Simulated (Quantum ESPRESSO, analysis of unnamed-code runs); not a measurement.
## Be2C (Fm-3m), nudged elastic band: V_Be hop (3.1 Å) (q = −2) (Quantum ESPRESSO)

Wanted: path and barrier of a jump of Be in Be2C (Fm-3m) at charge −2. The case: V_Be hop (3.1 Å), in a cell of 48 host atoms with 1 Be taken out.

Main program and level: Quantum ESPRESSO 7.5; Quantum ESPRESSO plane-wave DFT, PBE, SSSP 1.3 efficiency PBE potentials; nudged elastic band between two relaxed defect structures at fixed charge in a uniform background.

### Step 1. Starting point

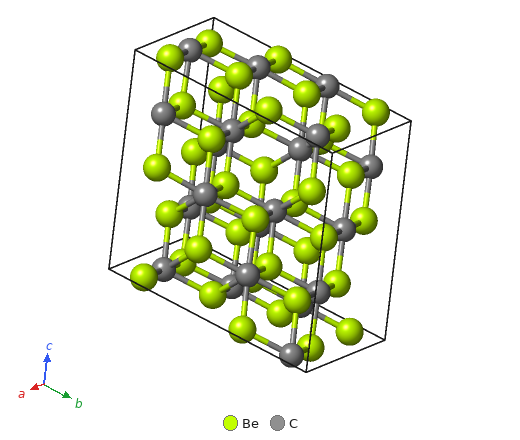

The cell as given, slightly off an axis (beryllium green, carbon grey). Some periodic images of atoms are drawn too.

The cell holds 47 atoms: 31 Be and 16 C. Cell: a = 7.504 Å, b = 7.504 Å, c = 7.504 Å, α = 109.5°, β = 109.5°, γ = 109.5°. It derives from Be2C (space group Fm-3m). Nearest the centre at fractional (0.125, 0.375, 0.250): C38 at 1.06 Å, Be2 at 1.51 Å, Be18 at 1.53 Å, Be21 at 1.54 Å, C34 at 2.41 Å, C32 at 2.41 Å, C37 at 2.42 Å, C45 at 2.42 Å. The cell carries charge −2.

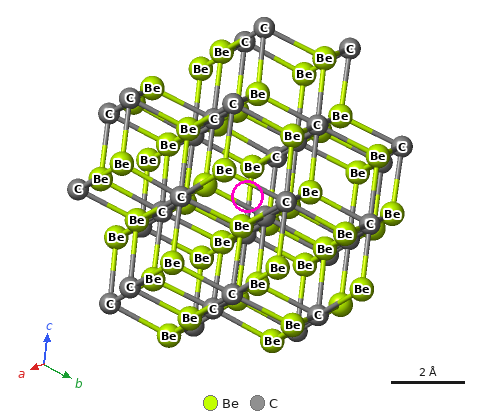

The atoms within 5 Å of the centre. A ring marks the middle of the ideal hop wherever no atom is near it.

The cell's shortest repeat is 7.5 Å.

### Step 2. Relaxation of the start point, charge −2

The ends come first: from an unrelaxed start the top is counted from too high an energy, and the barrier comes out too low. Small random displacements break the symmetry of the ideal sites, so that the defect can distort if it gains by it. The charge of −2 is set by the electron count, and a uniform background keeps the cell neutral.

Contents of pw.in:

```
&CONTROL
  calculation = 'relax'
  prefix = 'pwscf'
  outdir = './tmp'
  pseudo_dir = './pseudo'
  tprnfor = .true.
  disk_io = 'low'
  nstep = 70
  forc_conv_thr = 0.00078
  etot_conv_thr = 0.0001
/
&SYSTEM
  ibrav = 0
  nat = 47
  ntyp = 2
  ecutwfc = 55
  ecutrho = 440
  nbnd = 99
  occupations = 'fixed'
  tot_charge = -2
  nosym = .true.
/
&ELECTRONS
  conv_thr = 5d-08
  electron_maxstep = 100
  mixing_beta = 0.5
/
&IONS
  ion_dynamics = 'bfgs'
/
ATOMIC_SPECIES
Be     9.0122 be_pbe_v1.4.uspp.F.UPF
C     12.0110 C.pbe-n-kjpaw_psl.1.0.0.UPF
CELL_PARAMETERS angstrom
  -4.3323814406    4.3323814406    4.3323814406
   4.3323814406   -4.3323814406    4.3323814406
   4.3323814406    4.3323814406   -4.3323814406
ATOMIC_POSITIONS crystal
Be     0.0008931775   -0.0037222194    0.2489974663
Be     0.0014139399    0.2539470050    0.0040933063
Be    -0.0027625742    0.4951177261    0.7474728230
Be    -0.0037967713    0.7507444802    0.4993880078
Be     0.2496743536   -0.0018852190    0.0029066194
Be     0.2494408070    0.2511743429    0.7539327612
Be     0.2542882503    0.7501757949    0.2520172740
Be     0.5031766599    0.0033751046    0.7547173131
Be     0.4998355318    0.2456810207    0.4986042852
Be     0.4991093395    0.5003199109    0.2536742001
Be     0.4966472773    0.7456838169   -0.0010413245
Be     0.7534424211    0.0006728777    0.4987060043
Be     0.7470221011    0.2460540330    0.2455228820
Be     0.7539764337    0.5006919004   -0.0004309170
Be     0.7489265084    0.7463589699    0.7458498794
Be     0.0004732663    0.0002901648    0.7462755972
Be    -0.0019835712    0.2486713727    0.4952545796
Be    -0.0019750520    0.4979790978    0.2521941441
Be     0.0001201833    0.7476073272    0.0025022766
Be     0.2468743118   -0.0047818180    0.4968546691
Be     0.2502314572    0.2494434914    0.2538344843
Be     0.2548621257    0.5025624122    0.0029307403
Be     0.2520564215    0.7481180893    0.7476840855
Be     0.5028211965    0.0031222129    0.2548224640
Be     0.4996825558    0.2461253799   -0.0033058843
Be     0.5046521483    0.5035859036    0.7523662648
Be     0.5005309756    0.7544488289    0.5011705107
Be     0.7468458571   -0.0016785283   -0.0046673248
Be     0.7481580027    0.2495025132    0.7529028272
Be     0.7475100380    0.4951902414    0.4983113400
Be     0.7495896386    0.7507349263    0.2539921923
C     -0.0035074277    0.0009716379   -0.0019314156
C     -0.0003654032    0.2481304206    0.7529108170
C     -0.0030625032    0.4954297333    0.4962223327
C     -0.0048927353    0.7475739238    0.2474062938
C      0.2479896784    0.0020436840    0.7522530987
C      0.2460957357    0.2494418818    0.5005358560
C      0.2494371059    0.4978958864    0.2526913787
C      0.2538520165    0.7542119539    0.0038906541
C      0.4968066512    0.0010291407    0.4975303896
C      0.4979383665    0.2468911522    0.2452250499
C      0.4998561087    0.4962559496   -0.0032918408
C      0.5048821821    0.7525131503    0.7527622119
C      0.7471394905    0.0006559100    0.2466844699
C      0.7512754885    0.2532774681   -0.0014327491
C      0.7544254924    0.5006359286    0.7508406151
C      0.7539359860    0.7544885592    0.5027185976
K_POINTS gamma
```

Started as:

```bash
> OMP_NUM_THREADS=1 mpirun -n 8 pw.x -in pw.in > pw.out
```

The log of the run:

```text
[shortened: banners, details of potentials and solvers, and blank lines are left out]
     file C.pbe-n-kjpaw_psl.1.0.0.UPF: wavefunction(s)  2S 2P renormalized
     gamma-point specific algorithms are used
     bravais-lattice index     =            0
     lattice parameter (alat)  =      14.1803  a.u.
     unit-cell volume          =    2195.0108 (a.u.)^3
     number of atoms/cell      =           47
     number of atomic types    =            2
     number of electrons       =       190.00
     number of Kohn-Sham states=           99
     kinetic-energy cutoff     =      55.0000  Ry
     charge density cutoff     =     440.0000  Ry
     scf convergence threshold =      5.0E-08
     mixing beta               =       0.5000
     number of iterations used =            8  plain     mixing
     energy convergence thresh.=      1.0E-04
     force convergence thresh. =      7.8E-04
     Exchange-correlation= SLA  PW   PBX  PBC
                           (   1   4   3   4   0   0   0)
     nstep                     =           70
     crystal axes: (cart. coord. in units of alat)
               a(1) = (  -0.577350   0.577350   0.577350 )
               a(2) = (   0.577350  -0.577350   0.577350 )
               a(3) = (   0.577350   0.577350  -0.577350 )
     PseudoPot. # 1 for Be read from file:
     be_pbe_v1.4.uspp.F.UPF
     Pseudo is Ultrasoft, Zval =  4.0
[...]
PseudoPot. # 2 for C  read from file:
     C.pbe-n-kjpaw_psl.1.0.0.UPF
     Pseudo is Projector augmented-wave + core cor, Zval =  4.0
     Shape of augmentation charge: PSQ
     atomic species   valence    mass     pseudopotential
     Be                4.00     9.01220     Be( 1.00)
     C                 4.00    12.01100     C ( 1.00)
     No symmetry found
     site n.     atom                  positions (alat units)
         1        Be     tau(   1) = (   0.1410941   0.1464235  -0.1453921  )
         2        Be     tau(   2) = (   0.1481633  -0.1434368   0.1450694  )
         3        Be     tau(   3) = (   0.7190050   0.1441023  -0.1472923  )
         4        Be     tau(   4) = (   0.7239564  -0.1473128   0.1429287  )
         5        Be     tau(   5) = (  -0.1435598   0.1469161   0.1413830  )
         6        Be     tau(   6) = (   0.4362841   0.4342824  -0.1462530  )
         7        Be     tau(   7) = (   0.4318030  -0.1407986   0.4344253  )
         8        Be     tau(   8) = (   0.1471757   0.7242968  -0.1432784  )
[...]
number of k points=     1
                       cart. coord. in units 2pi/alat
        k(    1) = (   0.0000000   0.0000000   0.0000000), wk =   2.0000000
     Dense  grid:   171094 G-vectors     FFT dimensions: (  96,  96,  96)
     Smooth grid:    60660 G-vectors     FFT dimensions: (  72,  72,  72)
     Check: negative core charge=   -0.000001
     starting charge     187.9945, renormalised to     190.0000
     Checking if some PAW data can be deallocated...
     Self-consistent Calculation
     iteration #  1     ecut=    55.00 Ry     beta= 0.50
     total energy              =   -1168.43682052 Ry
     estimated scf accuracy    <       4.47029697 Ry
     iteration #  2     ecut=    55.00 Ry     beta= 0.50
     total energy              =   -1169.57088053 Ry
     estimated scf accuracy    <       0.28407685 Ry
     iteration #  3     ecut=    55.00 Ry     beta= 0.50
     total energy              =   -1169.59279789 Ry
     estimated scf accuracy    <       0.05797305 Ry
[...]
[... 74 further cycles ...]
[...]
estimated scf accuracy    <       0.00000005 Ry
     iteration #  5     ecut=    55.00 Ry     beta= 0.50
     total energy              =   -1169.72681032 Ry
     estimated scf accuracy    <          3.8E-09 Ry
     iteration #  6     ecut=    55.00 Ry     beta= 0.50
     total energy              =   -1169.72681032 Ry
     estimated scf accuracy    <          2.0E-09 Ry
     iteration #  7     ecut=    55.00 Ry     beta= 0.50
     End of self-consistent calculation
          k = 0.0000 0.0000 0.0000 (  7482 PWs)   bands (ev):
   -89.9534 -89.9528 -89.9520 -89.9517 -89.9511 -89.9506 -89.8546 -89.8528
   -89.8518 -89.7405 -89.7396 -89.7395 -89.7389 -89.7368 -89.7326 -89.6892
   -89.6885 -89.6875 -89.6874 -89.6872 -89.6870 -89.6868 -89.6867 -89.6866
   -89.6863 -89.6861 -89.6858 -89.3580 -89.3573 -89.3572 -89.3566  -5.1670
    -2.8225  -2.8218  -2.8215  -2.7811  -2.7810  -2.7800  -2.7640  -2.7632
    -2.6290  -2.6286  -2.6272  -2.0408  -1.4966  -1.4960  -1.4956   3.0130
     3.0135   3.1144   3.2215   3.2228   3.2646   3.2651   3.2657   3.2948
     3.2958   3.2960   3.3731   3.5970   3.5974   3.5985   4.9315   4.9334
[...]
highest occupied, lowest unoccupied level (ev):     9.9027   11.0112
!    total energy              =   -1169.72681032 Ry
     estimated scf accuracy    <          3.6E-10 Ry
     The total energy is the sum of the following terms:
     one-electron contribution =    -424.95258855 Ry
     hartree contribution      =     167.48547948 Ry
     xc contribution           =    -235.94907230 Ry
     ewald contribution        =    -577.76915118 Ry
     one-center paw contrib.   =     -98.54147778 Ry
     convergence has been achieved in   7 iterations
     Forces acting on atoms (cartesian axes, Ry/au):
     atom    1 type  1   force =     0.00030920   -0.00023786   -0.00007075
     atom    2 type  1   force =    -0.00011662   -0.00012189   -0.00014917
     atom    3 type  1   force =     0.00024274    0.00008482    0.00003421
     atom    4 type  1   force =    -0.00012471    0.00011504    0.00045996
     atom    5 type  1   force =    -0.00002333    0.00006058    0.00006184
     atom    6 type  1   force =    -0.00010349    0.00007315    0.00003205
     atom    7 type  1   force =     0.00003974   -0.00020894    0.00001403
     atom    8 type  1   force =    -0.00020030   -0.00035513   -0.00003256
[...]
Total force =     0.003474     Total SCF correction =     0.000045
     Energy error            =      2.9E-05 Ry
     Gradient error          =      7.9E-04 Ry/Bohr
     number of scf cycles    =  11
     number of bfgs steps    =  10
     energy             old  =   -1169.7267813559 Ry
     energy             new  =   -1169.7268103178 Ry
     CASE: energy            _new < energy            _old
     new trust radius        =       0.0026302852 bohr
     new conv_thr            =       0.0000000005 Ry
ATOMIC_POSITIONS (crystal)
Be               0.0052407308        0.0016907618        0.2553375578
Be               0.0053366670        0.2549927905        0.0024518744
Be              -0.0031440269        0.4994390363        0.7446899725
Be              -0.0033845795        0.7440883580        0.5000662384
Be               0.2498158287       -0.0005633626        0.0000272687
Be               0.2498173671        0.2465340493        0.7447516982
Be               0.2498996839        0.7442003114        0.2470698614
Be               0.5029967272       -0.0026799395        0.7532070939
[...]
Check: negative core charge=   -0.000001
     Self-consistent Calculation
     iteration #  1     ecut=    55.00 Ry     beta= 0.50
     total energy              =   -1169.72682286 Ry
     estimated scf accuracy    <       0.00001243 Ry
     iteration #  2     ecut=    55.00 Ry     beta= 0.50
     total energy              =   -1169.72682553 Ry
     estimated scf accuracy    <       0.00000123 Ry
     iteration #  3     ecut=    55.00 Ry     beta= 0.50
     total energy              =   -1169.72682578 Ry
     estimated scf accuracy    <       0.00000010 Ry
     iteration #  4     ecut=    55.00 Ry     beta= 0.50
     total energy              =   -1169.72682580 Ry
     estimated scf accuracy    <       0.00000002 Ry
     iteration #  5     ecut=    55.00 Ry     beta= 0.50
     total energy              =   -1169.72682580 Ry
     estimated scf accuracy    <          1.6E-09 Ry
     iteration #  6     ecut=    55.00 Ry     beta= 0.50
     End of self-consistent calculation
          k = 0.0000 0.0000 0.0000 (  7482 PWs)   bands (ev):
   -89.9559 -89.9553 -89.9551 -89.9549 -89.9544 -89.9541 -89.8555 -89.8551
   -89.8545 -89.7386 -89.7378 -89.7375 -89.7371 -89.7362 -89.7337 -89.6882
   -89.6873 -89.6870 -89.6869 -89.6867 -89.6866 -89.6865 -89.6863 -89.6862
   -89.6859 -89.6858 -89.6855 -89.3562 -89.3556 -89.3555 -89.3545  -5.1676
    -2.8234  -2.8231  -2.8227  -2.7821  -2.7819  -2.7811  -2.7657  -2.7653
    -2.6282  -2.6281  -2.6269  -2.0362  -1.4962  -1.4959  -1.4956   3.0122
     3.0125   3.1131   3.2210   3.2220   3.2661   3.2665   3.2671   3.2933
     3.2934   3.2943   3.3729   3.5967   3.5974   3.5979   4.9321   4.9335
[...]
highest occupied, lowest unoccupied level (ev):     9.9025   11.0118
!    total energy              =   -1169.72682580 Ry
     estimated scf accuracy    <          1.4E-10 Ry
     The total energy is the sum of the following terms:
     one-electron contribution =    -424.98812047 Ry
     hartree contribution      =     167.50215021 Ry
     xc contribution           =    -235.94913885 Ry
     ewald contribution        =    -577.75019304 Ry
     one-center paw contrib.   =     -98.54152365 Ry
     convergence has been achieved in   6 iterations
     Forces acting on atoms (cartesian axes, Ry/au):
     atom    1 type  1   force =     0.00023334   -0.00008191   -0.00000029
     atom    2 type  1   force =     0.00003763   -0.00003076   -0.00018372
     atom    3 type  1   force =     0.00002887   -0.00005235    0.00013571
     atom    4 type  1   force =    -0.00012215    0.00013759    0.00029836
     atom    5 type  1   force =    -0.00003120    0.00006756    0.00008144
     atom    6 type  1   force =    -0.00009170   -0.00006731    0.00011083
     atom    7 type  1   force =     0.00008521   -0.00003265   -0.00007533
     atom    8 type  1   force =    -0.00015545   -0.00015561   -0.00019286
[...]
Total force =     0.002250     Total SCF correction =     0.000017
     Energy error            =      1.5E-05 Ry
     Gradient error          =      4.6E-04 Ry/Bohr
     bfgs converged in  12 scf cycles and  11 bfgs steps
     (criteria: energy <  1.0E-04 Ry, force <  7.8E-04 Ry/Bohr)
     End of BFGS Geometry Optimization
     Final energy             =   -1169.7268257988 Ry
Begin final coordinates
ATOMIC_POSITIONS (crystal)
Be               0.0052407308        0.0016907618        0.2553375578
Be               0.0053366670        0.2549927905        0.0024518744
Be              -0.0031440269        0.4994390363        0.7446899725
Be              -0.0033845795        0.7440883580        0.5000662384
Be               0.2498158287       -0.0005633626        0.0000272687
Be               0.2498173671        0.2465340493        0.7447516982
Be               0.2498996839        0.7442003114        0.2470698614
Be               0.5029967272       -0.0026799395        0.7532070939
[...]
End final coordinates
   JOB DONE.
```

It took 85 s on 8 MPI ranks of Arm Neoverse V1, shared host; peak memory 1.1 GiB.

The steps of the relaxation:

```csv
step,energy less that of the first step (eV)
0,0.0000
1,-0.9681
2,-1.5019
3,-1.6178
4,-1.6950
5,-1.7187
6,-1.7275
7,-1.7313
8,-1.7327
9,-1.7334
10,-1.7338
11,-1.7340
```

The atoms that moved most (Å):

```csv
atom,dx,dy,dz,length
Be27,-0.023,0.014,-0.173,0.175
Be26,-0.008,-0.169,-0.028,0.171
Be18,-0.010,0.147,0.024,0.149
Be17,0.015,0.024,0.147,0.149
Be21,0.141,-0.018,0.015,0.143
C38,-0.069,-0.080,0.084,0.135
Be23,-0.130,-0.006,-0.013,0.131
C37,-0.082,0.077,-0.045,0.121
```

Neighbours of Be2 at the end:

```csv
atom,distance (Å)
C38,1.808
C33,1.882
C45,1.888
C32,1.888
Be22,2.145
Be21,2.161
Be18,2.162
Be29,2.176
Be16,2.176
Be28,2.188
```

Read from the output:

```
highest filled level                                                                              : 9.902 eV
lowest empty level                                                                                : 11.01 eV
r.m.s. move of the farther half of the atoms                                                      : 0.02400 Å
largest move from the ideal geometry of this structure, a common shift of the far atoms taken out : 0.1688 Å
```

The relaxation gained 1.734 eV and ended with a largest force component of 0.012 eV/Å.

[end of part 1 of 3]

[Logs are printed without paths, hosts, clocks, repeated set-up lines and the standing remarks that a program may print on its own settings, such as how far it seeks lower states.]

[Hosts, paths, dates, database ids (printed as entryN), source tags and the programs' standing remarks are cut or masked in the printed files.]
